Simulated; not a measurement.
# CeAg (Pm-3m): following an unstable mode, part 2 of 3

Aim: this structure of CeAg (Pm-3m) is to be tested for unstable modes, and one is followed downhill.

DFT PBEsol, scalar-relativistic, plane waves, PAW.

So far, highest frequency on the path or at a solved wavevector (cm⁻¹): step 2 (response at finite wavevector) 117. Also lowest frequency on the path (cm⁻¹): step 2 -51.1.

In doubt: a part-filled 4f shell, where there is one, can sit in one of many states (steps 4, 6), so energies may not be the lowest and differences between runs may mislead; derivatives with an open 4f shell can jump between states (steps 4, 6), which bears on forces and vibrations.

## 4. The mode frozen in, largest atomic shift 0.45 Å

The atoms are moved along the unstable eigenvector, the largest shift by 0.45 Å, with the cell fixed.

File input.yaml:

```yaml
crystal:
  lattice:
    - [-3.6533761017, 0.0, 0.0]
    - [0.0, -3.6533761017, -3.6533761017]
    - [0.0, -3.6533761017, 3.6533761017]
  atoms:
    - { symbol: Ce, position: [0.5, 0.0676334436, 0.4863906246], spin: 0.93 }
    - { symbol: Ce, position: [0.5, 0.4323665564, 0.0136093754], spin: 0.93 }
    - { symbol: Ag, position: [0.0, 0.9146145114, -0.0171814876] }
    - { symbol: Ag, position: [0.0, 0.5853854886, 0.5171814876] }
kpoints:
  mp_grid: { grid: [12, 8, 8] }
hamiltonian:
  xc: pbesol
scf:
  occupations: { method: gaussian, width: 0.15 }
output:
  forces: true
  stress: true
  eigenvalues: true
  populations: true
magnetization:
  spin_polarized: true
```

Run with:

```console
> dft run input.yaml --threads 8 --pin off --max-ram 14336MiB --backend cpu --events-out ev --progress --plain --runs-dir out
```

Numbers of over 12 decimals in the logs are rounded to 6 here.

What it wrote:

```text
[...]
Crystal: 4 atoms, lattice volume = 97.524 Å³
Basis set: ecut = 420 eV, 1901 PW (Γ), exchange–correlation on 50×72×72 points (8 copies of the dense FFT grid, shifted against one another)
Bands: 50, of which v1, the nominal top of the filled ones, is band 31 counted from 1 (30 counted from 0)
Symmetry: 4 space group operations
[...]
k-point 237 ↓: bands = [... 27 lower, 12.2372, 14.4979, 14.8804, 15.0659, 15.0829, 15.4294, 15.4301, 15.4323, ... 15 higher]
--- Löwdin populations: 4 sites ---
  site symbol       q [e]    m [muB]
     0     Ce     12.3364     0.7899
     1     Ce     12.3364     0.7899
     2     Ag     18.5313    -0.0049
     3     Ag     18.5313    -0.0049
  spilling = 0.004268 (of n_electrons = 62.000000)
[key lines of the parts left out:]
SCF converged after 14 iterations
Magnetization: 1.5777 μB (31.7889 up, 30.2111 down)
Free energy (F): -28014.273534 eV
Fermi energy:    14.798745 eV
P = ⅓ Tr σ = -3.3731 GPa (-33.731 kbar)
```

Run time: 31 s. Hardware: 8 threads of Arm Neoverse V2, shared host; peak memory 1.7 GiB; 3.7 min of CPU time.

This step gave:

| Property | Result |
| --- | --- |
| magnetization | 1.578 μB |
| absolute magnetization | 1.592 μB |
| site moments | 0.7019, 0.7019, 0.003988, 0.003988 μB |
| pressure | -3.373 GPa |
| energy from the undistorted cell | -43.23 meV/atom |

The energy, extrapolated to zero smearing, is -43.23 meV/atom against the undistorted cell.

The run ends at a pressure of -3.37 GPa, with forces up to 0.21 eV/Å.

## 5. Energy along the mode, all amplitudes (two of the runs are shown above)

An imaginary frequency means negative curvature, so the energy should fall and then rise again as anharmonic terms take over.

This step gave:

```
depth at the lowest point sampled  : 43.23 meV/atom
largest atomic shift at that point : 0.45 Å
```

Energy from the parent against largest atomic shift:

```
largest atomic shift (Å)  energy from the parent (meV/atom)
                   0.000                                  0
                   0.040                             -0.827
                   0.080                              -3.25
                   0.140                              -9.42
                   0.220                              -20.9
                   0.320                              -36.2
                   0.450                              -43.2
                   0.600                              -8.00
```

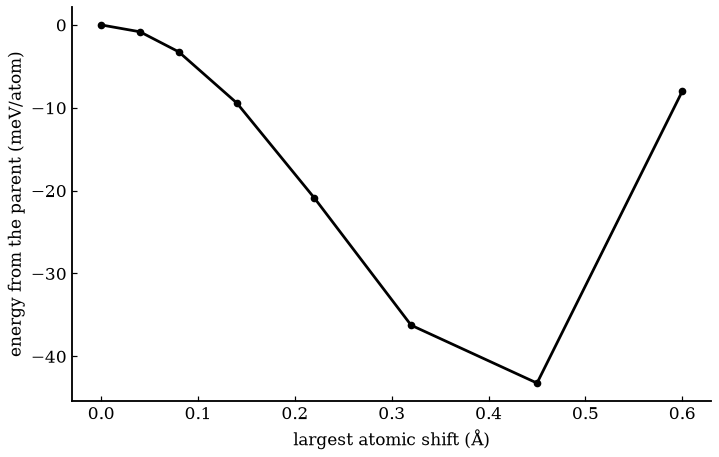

Energy from the parent, plotted against largest atomic shift.

Displacement at unit largest shift by atom:

```
atom  x (Å)  y (Å)  z (Å)  size
 Ce1   0.00  -0.44  -0.66  0.79
 Ce2   0.00   0.44   0.66  0.79
 Ag3   0.00   0.83   0.55  1.00
 Ag4   0.00  -0.83  -0.55  1.00
```

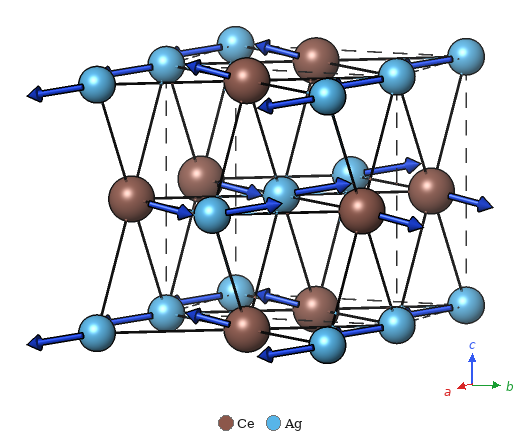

Displacement at unit largest shift as arrows, the longest 1.00 Å. 2×1×1 cells are drawn. Some periodic images of atoms are drawn too.

The lowest of the steps tried is at 0.45 Å, 43.2 meV/atom below the parent; the bottom of the well need not coincide with a step.

## 6. Relaxation from the frozen mode

Starting from the lowest point found, all atoms and the cell are let go, so that strain and other modes of the same symmetry can join in.

input.yaml, as its differences from that of step 4:

```diff
@@ -21,3 +21,12 @@
   populations: true
+  write_density: true
+  write_potential: true
+  elf: true
+  volumetric_format: npy
 magnetization:
   spin_polarized: true
+relax:
+  adjacent_minimum: "off"
+  f_tol: 0.002
+  max_steps: 120
+  cell: { stress_tol: 0.03 }
```

What it wrote:

```text
[...]
Crystal: 4 atoms, lattice volume = 97.524 Å³
Basis set: ecut = 420 eV, 1901 PW (Γ), exchange–correlation on 50×72×72 points (8 copies of the dense FFT grid, shifted against one another)
Bands: 50, of which v1, the nominal top of the filled ones, is band 31 counted from 1 (30 counted from 0)
Symmetry: 4 space group operations
[...]
k-points: 238 of 768
[...]
Starting moments: Σ|m| = 1.86 μB on 2 of 4 sites
[...]
SCF iter   1: F=—  HF=-28021.750561 eV  |F-HF|=—  |Δ(HF+E_count)|=         —  Δρ=1.07e-1 (↑1.07e-1 ↓1.04e-1)  dr2=4.22e1  dr2_m=8.57e-1  M=0.478 μB ∫|m|=0.498 μB  β_m=0.30  ethr=3.10e-3  ⟨swp⟩=3.9  Hψ=86071  notcnv=0
[...]
SCF iter  14: F=-28014.273534 eV  HF=-28014.273534 eV  |F-HF|=1.05e-8  |Δ(HF+E_count)|=   3.19e-9  Δρ=3.29e-6 (↑3.29e-6 ↓4.16e-7)  dr2=1.16e-8  dr2_m=2.23e-9  M=1.578 μB ∫|m|=1.590 μB  ethr=4.13e-12  ⟨swp⟩=12.7  Hψ=148343  notcnv=0
SCF 1 converged in 14 iterations: F = -28014.273534 eV  dr2 = 1.16e-8
[...]
relax step   1: F+E_penalty+E_count = -28014.27353365 eV  Δ(F+E_penalty+E_count) = +0.000e0 eV  max|allowed force component| = 1.969e-1 eV/Å  Δτ_max = 0.0000 Å  P = -3.373 GPa  Ω = 97.524 Å³  (14 SCF iters, dr2 threshold 1.00e-7 eV, accepted)
Crystal: 4 atoms, lattice volume = 90.906 Å³
Basis set: ecut = 420 eV, 1789 PW (Γ), exchange–correlation on 50×72×72 points (8 copies of the dense FFT grid, shifted against one another)
[...]
SCF iter  12: F=-28014.431353 eV  HF=-28014.431353 eV  |F-HF|=3.49e-10  |Δ(HF+E_count)|=   6.88e-9  Δρ=6.33e-7 (↑6.33e-7 ↓1.57e-7)  dr2=4.03e-10  dr2_m=8.92e-11  M=1.113 μB ∫|m|=1.127 μB  ethr=3.05e-11  ⟨swp⟩=6.9  Hψ=135330  notcnv=0
SCF 2 converged in 12 iterations: F = -28014.431353 eV  dr2 = 4.03e-10
relax step   2: F+E_penalty+E_count = -28014.43135316 eV  Δ(F+E_penalty+E_count) = -1.578e-1 eV  max|allowed force component| = 2.273e-1 eV/Å  Δτ_max = 0.0468 Å  P = +0.484 GPa  Ω = 90.906 Å³  energy of the carried Pulay correction = +1.113e-3 eV  (12 SCF iters, dr2 threshold 4.00e-7 eV, accepted)
Crystal: 4 atoms, lattice volume = 87.177 Å³
Basis set: ecut = 420 eV, 1693 PW (Γ), exchange–correlation on 50×72×72 points (8 copies of the dense FFT grid, shifted against one another)
SCF iter   1: F=—  HF=-28015.080870 eV  |F-HF|=—  |Δ(HF+E_count)|=         —  Δρ=2.28e-2 (↑2.28e-2 ↓2.11e-2)  dr2=3.21e0  dr2_m=1.58e-1  M=0.777 μB ∫|m|=0.800 μB  β_m=0.30  ethr=3.10e-3  ⟨swp⟩=8.0  Hψ=110270  notcnv=0
[...]
SCF iter  13: F=-28014.458737 eV  HF=-28014.458737 eV  |F-HF|=7.66e-9  |Δ(HF+E_count)|=   1.55e-9  Δρ=2.42e-6 (↑2.42e-6 ↓7.56e-7)  dr2=7.91e-9  dr2_m=6.74e-10  M=0.649 μB ∫|m|=0.658 μB  ethr=2.15e-11  ⟨swp⟩=16.1  Hψ=209481  notcnv=0
SCF 3 converged in 13 iterations: F = -28014.458737 eV  dr2 = 7.91e-9
relax step   3: F+E_penalty+E_count = -28014.45873711 eV  Δ(F+E_penalty+E_count) = -2.738e-2 eV  max|allowed force component| = 8.213e-1 eV/Å  Δτ_max = 0.1280 Å  P = +2.867 GPa  Ω = 87.177 Å³  energy of the carried Pulay correction = +1.776e-3 eV  (13 SCF iters, dr2 threshold 4.00e-7 eV, accepted)
[... from here on, the SCF cycles and remarks between the steps are left out ...]
relax step   4: F+E_penalty+E_count = -28014.54412934 eV  Δ(F+E_penalty+E_count) = -8.539e-2 eV  max|allowed force component| = 8.757e-2 eV/Å  Δτ_max = 0.0733 Å  P = -0.273 GPa  Ω = 89.832 Å³  energy of the carried Pulay correction = +1.301e-3 eV  (12 SCF iters, dr2 threshold 4.00e-7 eV, accepted)
relax step   5: F+E_penalty+E_count = -28014.57120198 eV  Δ(F+E_penalty+E_count) = -2.707e-2 eV  max|allowed force component| = 6.074e-2 eV/Å  Δτ_max = 0.0447 Å  P = -0.018 GPa  Ω = 88.350 Å³  energy of the carried Pulay correction = +1.565e-3 eV  (11 SCF iters, dr2 threshold 4.00e-7 eV, accepted)
relax step   6: F+E_penalty+E_count = -28014.58436703 eV  Δ(F+E_penalty+E_count) = -1.317e-2 eV  max|allowed force component| = 6.551e-2 eV/Å  Δτ_max = 0.0270 Å  P = +0.221 GPa  Ω = 87.126 Å³  energy of the carried Pulay correction = +1.785e-3 eV  (10 SCF iters, dr2 threshold 2.89e-7 eV, accepted)
relax step   7: F+E_penalty+E_count = -28014.60468290 eV  Δ(F+E_penalty+E_count) = -2.032e-2 eV  max|allowed force component| = 1.747e-2 eV/Å  Δτ_max = 0.0550 Å  P = -0.231 GPa  Ω = 85.469 Å³  energy of the carried Pulay correction = +2.088e-3 eV  (13 SCF iters, dr2 threshold 4.00e-7 eV, accepted)
relax step   8: F+E_penalty+E_count = -28014.60545260 eV  Δ(F+E_penalty+E_count) = -7.697e-4 eV  max|allowed force component| = 2.282e-2 eV/Å  Δτ_max = 0.0168 Å  P = +0.525 GPa  Ω = 84.048 Å³  energy of the carried Pulay correction = +2.353e-3 eV  (12 SCF iters, dr2 threshold 4.00e-7 eV, accepted)
relax step   9: F+E_penalty+E_count = -28014.60658419 eV  Δ(F+E_penalty+E_count) = -1.132e-3 eV  max|allowed force component| = 1.586e-3 eV/Å  Δτ_max = 0.0007 Å  P = +0.014 GPa  Ω = 84.699 Å³  energy of the carried Pulay correction = +2.231e-3 eV  (13 SCF iters, dr2 threshold 4.00e-7 eV, accepted)
relax step  10: F+E_penalty+E_count = -28014.60586129 eV  Δ(F+E_penalty+E_count) = +7.229e-4 eV  max|allowed force component| = 1.629e-3 eV/Å  Δτ_max = 0.0000 Å  P = +0.029 GPa  Ω = 84.699 Å³  stress off target by 6.96e-2 GPa  SCF on the basis re-selected at this cell (its energy is not comparable with the rows above)  (11 SCF iters)
relax step  11: F+E_penalty+E_count = -28014.60587279 eV  Δ(F+E_penalty+E_count) = -1.150e-5 eV  max|allowed force component| = 3.880e-3 eV/Å  Δτ_max = 0.0019 Å  P = -0.015 GPa  Ω = 84.693 Å³  energy of the carried Pulay correction = +2.120e-7 eV  (9 SCF iters, dr2 threshold 1.21e-8 eV, accepted)
relax step  12: F+E_penalty+E_count = -28014.60587736 eV  Δ(F+E_penalty+E_count) = -4.566e-6 eV  max|allowed force component| = 1.681e-3 eV/Å  Δτ_max = 0.0008 Å  P = -0.003 GPa  Ω = 84.691 Å³  energy of the carried Pulay correction = +6.925e-7 eV  (8 SCF iters, dr2 threshold 2.86e-9 eV, accepted)
[...]
SCF iter   7: F=-28014.605875 eV  HF=-28014.605875 eV  |F-HF|=0.00e0  |Δ(HF+E_count)|=  7.28e-12  Δρ=1.20e-8 (↑1.20e-8 ↓6.19e-9)  dr2=2.48e-13  dr2_m=1.71e-14  M=0.631 μB ∫|m|=0.634 μB  ethr=1.00e-12  ⟨swp⟩=4.3  Hψ=94285  notcnv=0
SCF 13 converged in 7 iterations: F = -28014.605875 eV  dr2 = 2.48e-13
relax step  13: F+E_penalty+E_count = -28014.60587527 eV  Δ(F+E_penalty+E_count) = +2.090e-6 eV  max|allowed force component| = 1.672e-3 eV/Å  Δτ_max = 0.0000 Å  P = -0.003 GPa  Ω = 84.691 Å³  stress off target by 7.73e-3 GPa  SCF on the basis re-selected at this cell (its energy is not comparable with the rows above)  (7 SCF iters)
[...]
SCF converged after 7 iterations
Magnetization: 0.6315 μB (31.3157 up, 30.6843 down)
Absolute magnetization: 0.6343 μB (∫|ρ↑−ρ↓|, with the PAW one-centre terms)
[...]
Per-site moments (μB) at R_I (Å): [(0.260429, 1.203298), (0.260429, 1.203298), (0.00511534, 1.175121), (0.00511534, 1.175121)]
Free energy (F): -28014.605875 eV
[...]
Internal energy: -28014.501574 eV  (E = F + TS)
E sigma→0 (E₀):  -28014.553725 eV
Entropy (-TS):   -0.104302 eV (-26.075 meV/atom)
Fermi energy:    17.208781 eV
[...]
--- Forces (eV/Å), atoms counted from 1 ---
  atom   1  Ce     0.00000000    -0.00162807    -0.00167240
  atom   2  Ce    -0.00000000     0.00162807     0.00167240
  atom   3  Ag     0.00000000    -0.00112711    -0.00124967
  atom   4  Ag    -0.00000000     0.00112711     0.00124967
  max |Σ_I F_I| component: 0.00e0 eV/Å
--- Stress (GPa, compression-positive) ---
        0.002481      -0.000000      -0.000000
       -0.000000      -0.005735      -0.001778
       -0.000000      -0.001778      -0.006154
  P = ⅓ Tr σ = -0.0031 GPa (-0.031 kbar)
--- Band table (eV; the first three rows and the last of 476) ---
  k-point 0 ↑: bands = [... 27 lower, 14.7004, 16.0793, 16.4163, 17.3774, 17.4075, 17.4383, 17.4540, 17.5277, ... 15 higher]
  k-point 1 ↑: bands = [... 27 lower, 14.6388, 16.1295, 16.5464, 17.3488, 17.3796, 17.4364, 17.4752, 17.5804, ... 15 higher]
  k-point 2 ↑: bands = [... 27 lower, 14.5542, 16.2708, 16.6454, 17.2040, 17.3378, 17.4451, 17.5308, 17.6828, ... 15 higher]
  k-point 237 ↓: bands = [... 27 lower, 14.9968, 16.9497, 16.9543, 17.2225, 17.2230, 17.6454, 17.6460, 17.8474, ... 15 higher]
--- Relaxed structure (11 steps of the walk, 11 accepted, 2 SCFs on fresh bases) ---
  F+E_penalty+E_count = -28014.60587527 eV   max|allowed force component| = 1.672e-3 eV/Å   (the final SCF, on the basis selected at the relaxed cell)
  cell:  # Å, volume = 84.6910 Å³
    - [-3.090692, 0.0, 0.0]
    - [0.0, -4.034838, -4.033039]
    - [0.0, -3.397328, 3.395528]
  atoms:
    - { symbol: Ce, position: [0.500000, 0.104517, 0.499785] }
    - { symbol: Ce, position: [0.500000, 0.395483, 0.000215185] }
    - { symbol: Ag, position: [0.0, 0.884310, -9.248312408050019e-5] }
    - { symbol: Ag, position: [0.0, 0.615690, 0.500092] }
--- Löwdin populations: 4 sites ---
  site symbol       q [e]    m [muB]
     0     Ce     12.4111     0.3125
     1     Ce     12.4111     0.3125
     2     Ag     18.4591     0.0004
     3     Ag     18.4591     0.0004
  spilling = 0.004186 (of n_electrons = 62.000000)
```

Wall time 5.3 min (8 threads); peak memory 1.8 GiB.

The steps of the relaxation:

```
step  energy less that of the first step (eV)  largest force component (eV/Å)  pressure (GPa)  volume (Å³)
   1                                   0.0000                          0.1969           -3.37        97.52
   2                                  -0.1578                          0.2273            0.48        90.91
   3                                  -0.1852                          0.8213            2.87        87.18
   4                                  -0.2706                          0.0876           -0.27        89.83
   5                                  -0.2977                          0.0607           -0.02        88.35
   6                                  -0.3108                          0.0655            0.22        87.13
   7                                  -0.3311                          0.0175           -0.23        85.47
   8                                  -0.3319                          0.0228            0.52        84.05
   9                                  -0.3331                          0.0016            0.01        84.70
 10*                                  -0.3323                          0.0016            0.03        84.70
  11                                  -0.3323                          0.0039           -0.01        84.69
  12                                  -0.3323                          0.0017            0.00        84.69
 13*                                  -0.3323                          0.0017            0.00        84.69
```

Relaxation steps marked * repeat the geometry before them on a plane-wave basis chosen anew for their cell, so energy and pressure can jump there.

The run keeps the 4 symmetry operations that it works with, so distortions that break them were not tested.

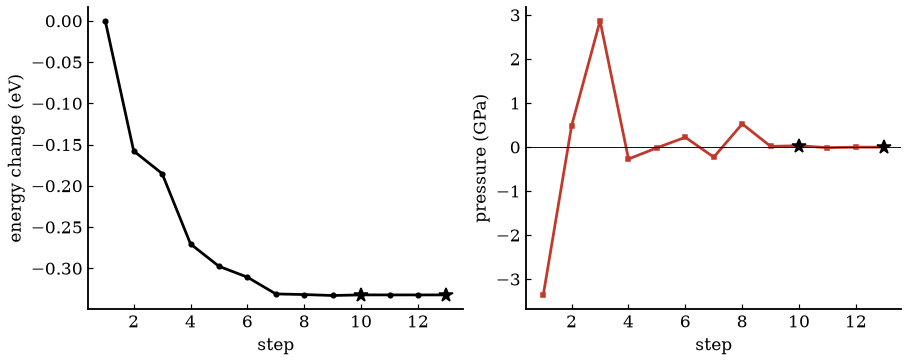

Energy and pressure along the relaxation. Stars mark steps on a basis chosen anew.

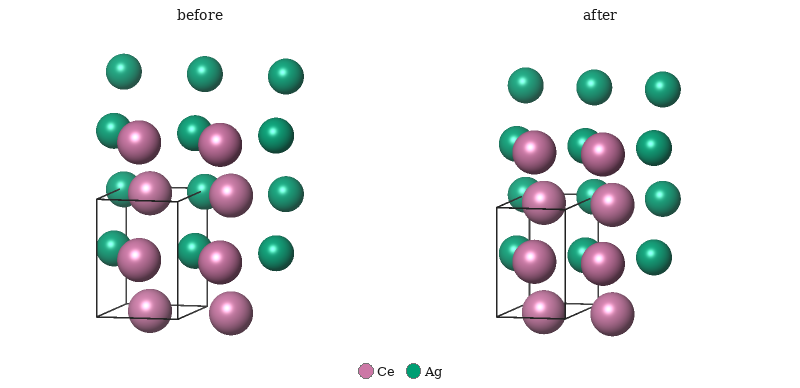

The structure before and after the relaxation, drawn at the same scale.

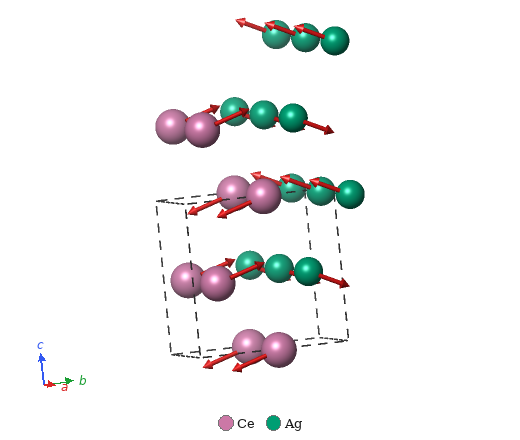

Displacements in the relaxation, exaggerated, measured against the changing cell; the longest in the cell stands for 0.22 Å. 2×1×2 cells are drawn. Some periodic images of atoms are drawn too.

```
     cell as run  before  after   change
           a (Å)   3.653  3.091  -15.4 %
           b (Å)   5.167  5.705  +10.4 %
           c (Å)   5.167  4.803   -7.0 %
           α (°)   90.00  89.97   -0.0 %
volume (Å³/atom)   24.38  21.17  -13.2 %
```

The atoms that moved most (Å, as changes of fractional coordinates times the final cell):

```
atom     dx      dy      dz  length
 Ce2  0.000   0.194   0.103   0.220
 Ce1  0.000  -0.194  -0.103   0.220
 Ag4  0.000  -0.064  -0.180   0.191
 Ag3  0.000   0.064   0.180   0.191
```

This step gave:

```
magnetization          : 0.6315 μB
absolute magnetization : 0.6343 μB
site moments           : 0.2604, 0.2604, 0.005115, 0.005115 μB
pressure               : -0.003136 GPa
volume per atom        : 21.17 Å³
```

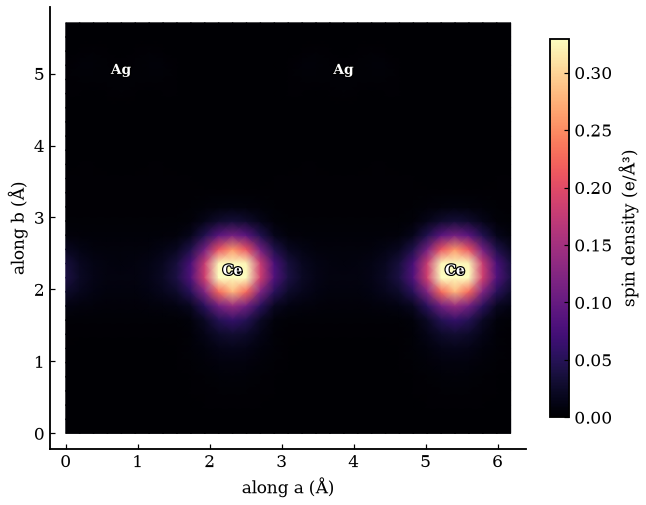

Spin density in the ab plane at fractional z = 0.000, with atoms of Ce and Ag within 0.2 Å of it. The map starts off the cell's origin, so that atoms lie inside it.

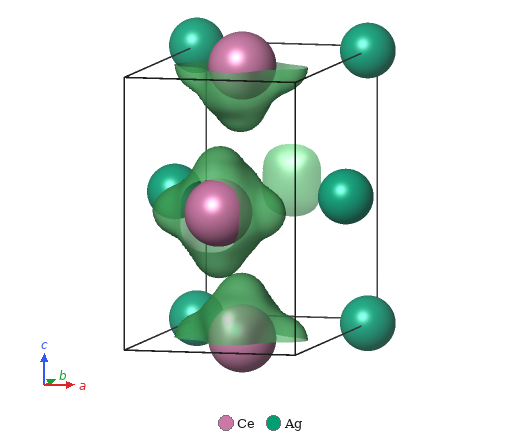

Surface of spin density = 0.013 e/Å³, which holds about 70 % of the integral of its size.

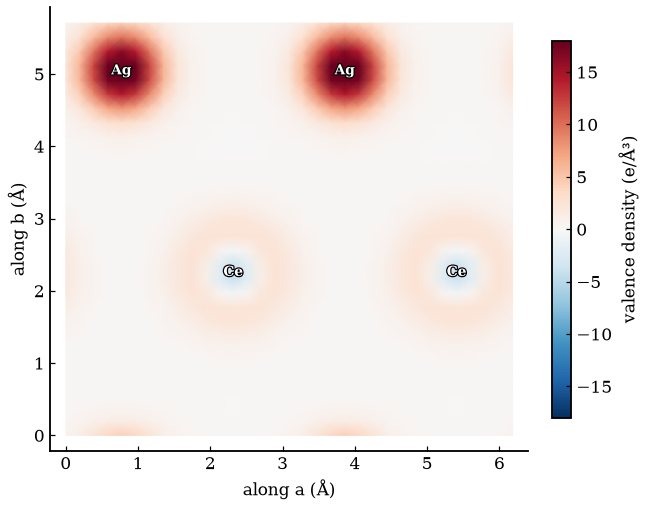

Valence density in the ab plane at fractional z = 0.000, with atoms of Ce and Ag within 0.2 Å of it. It is the smooth field of the valence electrons, not physical close to the nuclei. The map starts off the cell's origin, so that atoms lie inside it.

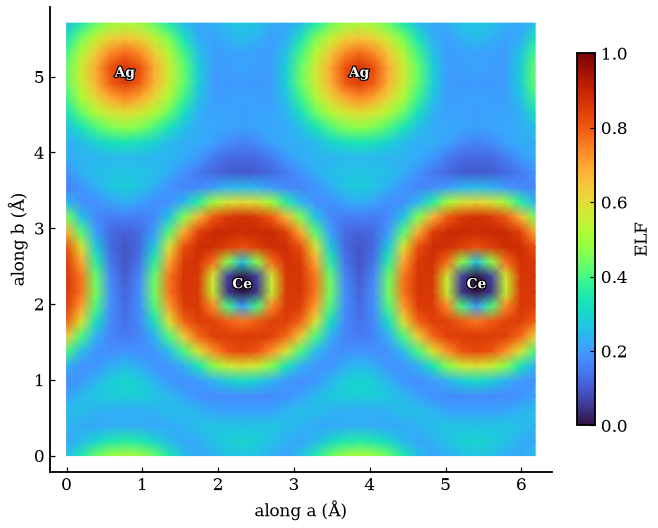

ELF in the ab plane at fractional z = 0.000, with atoms of Ce and Ag within 0.2 Å of it. It is the smooth field of the valence electrons, not physical close to the nuclei. The map starts off the cell's origin, so that atoms lie inside it.

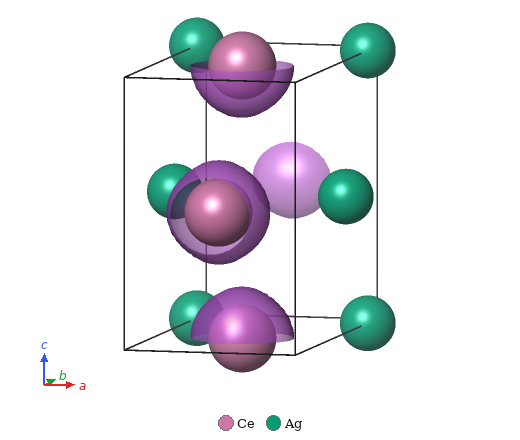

Surface of ELF = 0.81.

The distorted start has space group P2/m; the relaxation ends in Pmma.

(Continued in part 3 of 3.)

[Logs are printed without paths, hosts, clocks, repeated set-up lines and the standing remarks that a program may print on its own settings, such as how far it seeks lower states.]

[Hosts, paths, dates, database ids (printed as entryN), source tags and the programs' standing remarks are cut or masked in the printed files.]
